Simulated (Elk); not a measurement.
# NiI2: which magnetic order is lowest

A self-consistent run ends on one state, which hangs on the start. Several orders of NiI2 are started in Elk and their energies compared.

Program: Elk 11.2.3 (patched build). Level of theory: PBE with U = 6.00 eV on Ni d; all-electron APW+lo, Dirac cores, scalar-relativistic bands. Results are calculated unless marked as measured.

The database entry behind the starting cell differs from later determinations by our own check (c about 0.7 % short), so it need not match the best structure at ambient conditions.

## (1) The structure

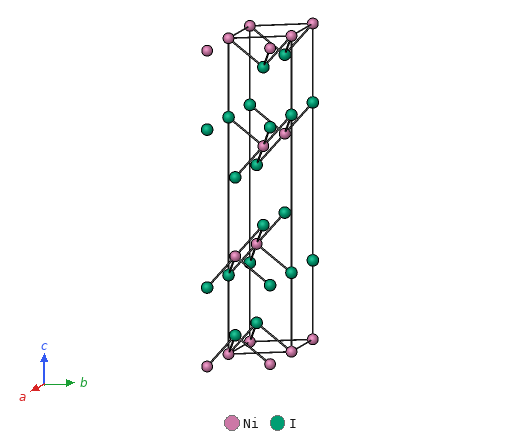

The cell as given, slightly off an axis (nickel pink, iodine teal). 2×1×1 cells are drawn. This picture shows the conventional cell, with its axes. Bonds to atoms that aren't drawn are left out. Some periodic images of atoms are drawn too.

## (2) Start 1: ferro +

The parallel start comes first: it fits the smallest cell, keeps the most symmetry and shows whether parallel moments form. A Hubbard term is added for the open shell, at a value in common use.

The last three numbers of an atom's line are a seed field in its sphere. It points against the wanted moment and shrinks by the factor reducebf each loop.

Contents of elk.in:

```
tasks
  0

xctype
  20

rgkmax
  7.0

nempty
  8

swidth
  0.001837

reducebf
  0.6

epsengy
  1e-05

maxscl
  100

lmaxi
  3

lmaxo
  10

lmaxapw
  10

spinpol
  .true.

sppath
  './'

avec
  3.68780053221 2.12915262994 12.39030429053
  -3.68780053221 2.12915262994 12.39030429053
  0.00000000000 -4.25830525989 12.39030429053

atoms
  2
  'Ni.in'
  1
  0.0000000000 0.0000000000 0.0000000000   0.000000 0.000000 -0.200000
  'I.in'
  2
  0.2500000000 0.2500000000 0.2500000000   0.000000 0.000000 0.000000
  0.7500000000 0.7500000000 0.7500000000   0.000000 0.000000 0.000000

ngridk
  8 8 8

dft+u
  1 1
  1 2 0.220496 0.000000
```

Launch:

```console
$ OMP_NUM_THREADS=16 elk
```

Numbers of over 12 decimals in the logs are rounded to 6 here.

What it wrote:

```text
Warning(init1): few empty states an atom for a second variation :    8.000000000
 they are its basis, with spin, DFT+U, afieldc (12 by default), in Hartree-Fock and RDMFT; 30 and more for pressures
Warning(linengy): could not find 2 linearisation energies in s.c. loop 7
Warning(gndstate): core states of species 1 leak from the muffin-tin :   0.2658246881E-03
Warning(gndstate): core states of species 2 leak from the muffin-tin :   0.2003770641E-03

--- INFO.OUT ---
┌─────────────────────────┐
│ Elk code version 11.2.3 │
└─────────────────────────┘

All units are atomic (Hartree, Bohr, etc.)

┌─────────────────────────────────────────────────┐
│ Ground-state run starting from atomic densities │
└─────────────────────────────────────────────────┘

Lattice vectors :
   3.687800532       2.129152630       12.39030429
  -3.687800532       2.129152630       12.39030429
   0.000000000      -4.258305260       12.39030429

Reciprocal lattice vectors :
  0.8518879007      0.4918377088      0.1690350013
 -0.8518879007      0.4918377088      0.1690350013
  0.3636932999E-17 -0.9836754176      0.1690350013

Unit cell volume      :    583.7238531
Brillouin zone volume :   0.4249444529

Muffin-tin inner radius fraction :   0.1000000000E-01

Nuclei treated as point charges

Species : 1 (Ni)
 parameters loaded from : Ni.in
 name : nickel
 nuclear charge    :   -28.00000000
 electronic charge :    28.00000000
 atomic mass :    106991.5231
 muffin-tin radius :    2.400000000
 number of radial points in muffin-tin :    993
 inner part over the whole radius :   0.9944305101E-02
 number on inner part of muffin-tin    :    701
 approximate nuclear radius :   0.7325707712E-04
 number of mesh points to nuclear radius :    335
 atomic positions (lattice), magnetic fields (Cartesian) :
  1 :   0.00000000  0.00000000  0.00000000    0.00000000  0.00000000 -0.20000000

Species : 2 (I)
 parameters loaded from : I.in
 name : iodine
 nuclear charge    :   -53.00000000
 electronic charge :    53.00000000
 atomic mass :    231332.6972
 muffin-tin radius :    2.600000000
 number of radial points in muffin-tin :   1193
 inner part over the whole radius :   0.9964907323E-02
 number on inner part of muffin-tin    :    851
 approximate nuclear radius :   0.9002358621E-04
 number of mesh points to nuclear radius :    431
 atomic positions (lattice), magnetic fields (Cartesian) :
  1 :   0.25000000  0.25000000  0.25000000    0.00000000  0.00000000  0.00000000
  2 :  -0.25000000 -0.25000000 -0.25000000    0.00000000  0.00000000  0.00000000

Total number of atoms per unit cell :    3
Total muffin-tin volume :    205.1501891
 ratio of muffin-tin to unit cell volume :   0.3514507553

Spin treatment :
 spin-polarised
 global magnetic field (Cartesian) :    0.000000000       0.000000000       0.000000000
 collinear magnetisation in z-direction

Number of Bravais lattice symmetries :   12
Number of crystal symmetries         :   12
Crystal has inversion symmetry
Real symmetric eigensolver will be used

k-point grid :      8     8     8
k-point offset :    0.000000000       0.000000000       0.000000000
k-point set is reduced with full crystal symmetry group
Total number of k-points :       65

Muffin-tin radius times maximum |G+k| :    7.000000000
 using average radius
Maximum |G+k| for APW functions       :    2.763157895
Maximum (1/2)|G+k|²                   :    3.817520776
Maximum |G| for potential and density :    12.00000000
Constant for pseudocharge density :    8
 order of it for each species :   15  15
 order of it for pair densities of each species (exact exchange by exxq0 0: 19) :    8  10
Radial integration step length :    1

G-vector grid sizes :     54    54    54
Number of G-vectors :    16961

Maximum angular momentum used for
 APW functions            :   10
 outer part of muffin-tin :   10
 inner part of muffin-tin :    3

Total nuclear charge    :   -134.0000000
Total core charge       :    84.00000000
Total valence charge    :    50.00000000
Total excess charge     :    0.000000000
Total electronic charge :    134.0000000

Effective Wigner radius, rₛ :    1.013144391

Number of empty states         :     24
Total number of valence states :    100
Total number of core states    :     84

Third-order local-orbitals added for an l without core states : T
Total number of local-orbitals :     52

Exchange-correlation functional :     20     0     0
 Perdew-Burke-Ernzerhof, Phys. Rev. Lett. 77, 3865 (1996)
 gradient requirement :    1
 generalised gradient approximation (GGA)

DFT+U calculation
 fully localised limit (FLL)
 see Phys. Rev. B 52, R5467 (1995)
 species : 1 (Ni), l = 2, U =   0.22049600, J =   0.00000000

Smearing type :    3
 Fermi-Dirac
Smearing width :   0.1837000000E-02
Effective electronic temperature (K) :    580.0787206

Mixing type :    3
 Broyden mixing, J. Phys. A: Math. Gen. 17, L317 (1984)

Kohn-Sham potential initialised from atomic data

┌──────────────────────────────┐
│ Self-consistent loop started │
└──────────────────────────────┘

┌─────────────────┐
│ Loop number : 1 │
└─────────────────┘

Energies :
 Fermi                       :     0.17458956915816E-01
 sum of occupied eigenvalues :     -9569.6734578736
 electron kinetic            :      16641.276519584
 core electron kinetic       :      16098.598953414
 Coulomb                     :     -31973.233600740
 Coulomb potential           :     -25625.665180669
 nuclear-nuclear             :     -1492.6514154299
 electron-nuclear            :     -35362.877600067
 Hartree                     :      4882.2954147569
 Madelung                    :     -19160.401010406
 xc potential                :     -585.24411771951
 xc effective B-field        :    -0.13114066429858E-01
 external B-field            :      0.000000
 exchange                    :     -420.52909688536
 correlation                 :     -7.080685
 DFT+U                       :     0.910899
 electron entropic           :    -0.95332325904168E-03
 total energy                :     -15758.656917157
 (external B-field energy excluded from total)

Density of states at Fermi energy :    85.92213824
 (states/Hartree/unit cell)

Estimated indirect band gap :   0.4983016621E-03
 from k-point 26 to k-point 57
Estimated direct band gap   :   0.1268997763E-02
 at k-point 46

Charges :
 core                        :    84.00000000
 valence                     :    50.00000000
 interstitial                :    5.169724813
 muffin-tins (core leakage)
  species : 1 (Ni)
   atom 1                    :    27.80328235     (  0.2566656208E-03)
  species : 2 (I)
   atom 1                    :    50.51349642     (  0.2022358324E-03)
   atom 2                    :    50.51349642     (  0.2022358324E-03)
 total in muffin-tins        :    128.8302752
 total calculated charge     :    133.9993362
 total charge                :    134.0000000
 error                       :   0.6638028614E-03

Moments :
 interstitial                :   0.1209867546
 muffin-tins
  species : 1 (Ni)
   atom 1                    :   0.6339113195
  species : 2 (I)
   atom 1                    :   0.1743808619
   atom 2                    :   0.1743808619
 total in muffin-tins        :   0.9826730433
 total moment                :    1.103659798

┌─────────────────┐
│ Loop number : 2 │
└─────────────────┘

Energies :
 Fermi                       :     0.95269086169276E-02
 sum of occupied eigenvalues :     -9570.2592226033
 electron kinetic            :      16643.170594019
 core electron kinetic       :      16098.529963378
 Coulomb                     :     -31975.441706252
 Coulomb potential           :     -25621.980537031
 nuclear-nuclear             :     -1492.6514154299
 electron-nuclear            :     -35371.029025329
 Hartree                     :      4888.2387345075
 Madelung                    :     -19164.451437736
 xc potential                :     -591.42486721980
 xc effective B-field        :    -0.55914079124829E-02
 external B-field            :      0.000000
 exchange                    :     -420.86987895306
 correlation                 :     -7.084977
 DFT+U                       :     0.974867
 electron entropic           :    -0.95346640002702E-03
 total energy                :     -15759.252055231
 (external B-field energy excluded from total)

Density of states at Fermi energy :    84.18186626
 (states/Hartree/unit cell)

Estimated indirect band gap :   0.1225376497E-03
 from k-point 9 to k-point 53
Estimated direct band gap   :   0.4206220478E-02
 at k-point 23

Charges :
 core                        :    84.00000000
 valence                     :    50.00000000
 interstitial                :    5.040454258
 muffin-tins (core leakage)
  species : 1 (Ni)
   atom 1                    :    28.13317065     (  0.2583118768E-03)
  species : 2 (I)
   atom 1                    :    50.41318755     (  0.2020688341E-03)
   atom 2                    :    50.41318755     (  0.2020688341E-03)
 total in muffin-tins        :    128.9595457
 total calculated charge     :    133.9993349
 total charge                :    134.0000000
 error                       :   0.6650595330E-03

Moments :
 interstitial                :   0.1258920118
 muffin-tins
  species : 1 (Ni)
   atom 1                    :   0.3666319814
  species : 2 (I)
   atom 1                    :   0.1725192219
   atom 2                    :   0.1725192219
 total in muffin-tins        :   0.7116704252
 total moment                :   0.8375624370

RMS change in Kohn-Sham potential (target) :    2.486740357     (  0.1000000000E-05)
Absolute change in total energy (target)   :   0.5951380738     (  0.1000000000E-04)

[... loops 3 to 35 left out ...]

┌──────────────────┐
│ Loop number : 36 │
└──────────────────┘

Energies :
 Fermi                       :     0.175364
 sum of occupied eigenvalues :     -9552.3564692343
 electron kinetic            :      16635.431644732
 core electron kinetic       :      16097.853027572
 Coulomb                     :     -31968.187176986
 Coulomb potential           :     -25630.821280466
 nuclear-nuclear             :     -1492.6514154299
 electron-nuclear            :     -35347.249621838
 Hartree                     :      4871.7138602818
 Madelung                    :     -19152.776536753
 xc potential                :     -556.87701071972
 xc effective B-field        :    -0.89822823969534E-01
 external B-field            :      0.000000
 exchange                    :     -419.88919546063
 correlation                 :     -7.063507
 DFT+U                       :     0.829905
 electron entropic           :    -0.28067351011940E-08
 total energy                :     -15758.878329800
 (external B-field energy excluded from total)

Density of states at Fermi energy :   0.5248130027E-04
 (states/Hartree/unit cell)

Estimated indirect band gap :   0.5017363975E-01
 from k-point 52 to k-point 17
Estimated direct band gap   :   0.6265810033E-01
 at k-point 34

Charges :
 core                        :    84.00000000
 valence                     :    50.00000000
 interstitial                :    5.261003571
 muffin-tins (core leakage)
  species : 1 (Ni)
   atom 1                    :    26.81851813     (  0.2658246688E-03)
  species : 2 (I)
   atom 1                    :    50.96023915     (  0.2003770661E-03)
   atom 2                    :    50.96023915     (  0.2003770661E-03)
 total in muffin-tins        :    128.7389964
 total calculated charge     :    133.9993303
 total charge                :    134.0000000
 error                       :   0.6697160062E-03

Moments :
 interstitial                :  -0.1198775663
 muffin-tins
  species : 1 (Ni)
   atom 1                    :   -1.592446837
  species : 2 (I)
   atom 1                    :  -0.1438381487
   atom 2                    :  -0.1438381487
 total in muffin-tins        :   -1.880123135
 total moment                :   -2.000000701

RMS change in Kohn-Sham potential (target) :   0.1076681276E-06 (  0.1000000000E-05)
Absolute change in total energy (target)   :   0.4114834155E-05 (  0.1000000000E-04)

Convergence targets achieved

┌──────────────────┐
│ Loop number : 37 │
└──────────────────┘

Energies :
 Fermi                       :     0.175365
 sum of occupied eigenvalues :     -9552.3564642239
 electron kinetic            :      16635.431635945
 core electron kinetic       :      16097.853029198
 Coulomb                     :     -31968.187163537
 Coulomb potential           :     -25630.821298764
 nuclear-nuclear             :     -1492.6514154299
 electron-nuclear            :     -35347.249576161
 Hartree                     :      4871.7138280545
 Madelung                    :     -19152.776514155
 xc potential                :     -556.87697845650
 xc effective B-field        :    -0.89823081126551E-01
 external B-field            :      0.000000
 exchange                    :     -419.88919366618
 correlation                 :     -7.063507
 DFT+U                       :     0.829905
 electron entropic           :    -0.28064590125945E-08
 total energy                :     -15758.878323443
 (external B-field energy excluded from total)

Density of states at Fermi energy :   0.5247578409E-04
 (states/Hartree/unit cell)

Estimated indirect band gap :   0.5017402217E-01
 from k-point 52 to k-point 17
Estimated direct band gap   :   0.6265849042E-01
 at k-point 34

Charges :
 core                        :    84.00000000
 valence                     :    50.00000000
 interstitial                :    5.261004328
 muffin-tins (core leakage)
  species : 1 (Ni)
   atom 1                    :    26.81851538     (  0.2658246881E-03)
  species : 2 (I)
   atom 1                    :    50.96024015     (  0.2003770641E-03)
   atom 2                    :    50.96024015     (  0.2003770641E-03)
 total in muffin-tins        :    128.7389957
 total calculated charge     :    133.9993303
 total charge                :    134.0000000
 error                       :   0.6697160257E-03

Moments :
 interstitial                :  -0.1198772379
 muffin-tins
  species : 1 (Ni)
   atom 1                    :   -1.592449324
  species : 2 (I)
   atom 1                    :  -0.1438370695
   atom 2                    :  -0.1438370695
 total in muffin-tins        :   -1.880123463
 total moment                :   -2.000000701

┌──────────────────────────────┐
│ Self-consistent loop stopped │
└──────────────────────────────┘

Warning : core states of species 1 leak from the muffin-tin :   0.2658246881E-03

Warning : core states of species 2 leak from the muffin-tin :   0.2003770641E-03

Wrote STATE.OUT
```

Elapsed: 7 min, on 16 threads of Arm Neoverse V2, shared host; peak memory 2.1 GiB.

Spin moment in the muffin-tin sphere by atom:

| atom | spin moment in the muffin-tin sphere (μB) |
| --- | --- |
| Ni1 | -1.59 |
| I2 | -0.14 |
| I3 | -0.14 |

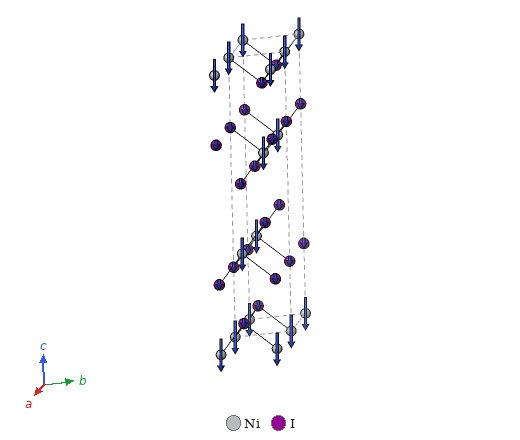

Spin moment in the muffin-tin sphere as arrows, the longest 1.59 μB. Up and down stand for the sign. Arrows give size and sign along the axis of quantisation, drawn up and down the page. Each arrow also spans its atom, so small moments look longer than they are. Bonds to atoms that aren't drawn are left out. 2×1×1 conventional cells are drawn. Some periodic images of atoms are drawn too.

Read from the output:

```yaml
density_of_states_at_the_fermi_level: 1.93e-6 states/eV/cell
moment_between_the_spheres: -0.1199 μB
magnetization: -2.000 μB
final_state: ferromagnetic
```

The seeded moments ended reversed as a whole, which leaves the pattern as it was.

After 37 cycles the largest moment stands at 1.59 μB.

(Part 1 of 2 ends here.)

[Logs and program files are shortened in this print: banners, set-up blocks, solver, clock and traceback lines can be left out without a mark of their own.]

[Logs are printed without paths, hosts, clocks, repeated set-up lines and the standing remarks that a program may print on its own settings, such as how far it seeks lower states.]

[Hosts, paths, dates, database ids (printed as entryN), source tags and the programs' standing remarks are cut or masked in the printed files.]

[Where a cell is said to come from a database of computed structures, the database is the Materials Project.]
